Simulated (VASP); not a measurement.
# Neighbours in VN, shell by shell

VN (space group Fm3̄m, No. 225); a = 4.121 Å. This is the relaxed structure, by PBE in VASP.

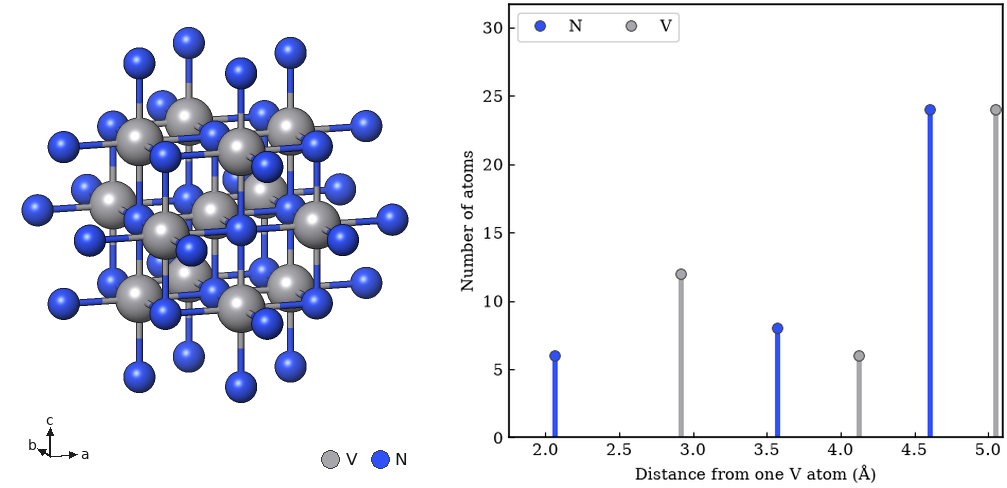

Counting outward from one V, the atoms come in shells: 6 N at 2.06 Å, 12 V at 2.91 Å, 8 N at 3.57 Å and 6 V at 4.12 Å. A pair distribution function has its peaks at these distances, each broadened by the atoms' motion. The nearest other V atoms lie 2.91 Å away, 1.41 times as far as the first shell.

| distance (Å) | element | atoms |
| --- | --- | --- |
| 2.060 | N | 6 |
| 2.914 | V | 12 |
| 3.569 | N | 8 |
| 4.121 | V | 6 |
| 4.607 | N | 24 |
| 5.047 | V | 24 |

The run (VASP, cell relaxation, PBE, spin-polarised, VN, 2 atoms, k-mesh 9×9×9, cutoff 560 eV) took 31 s on 2 MPI ranks of AMD EPYC 7R43 (Zen 3), shared host.
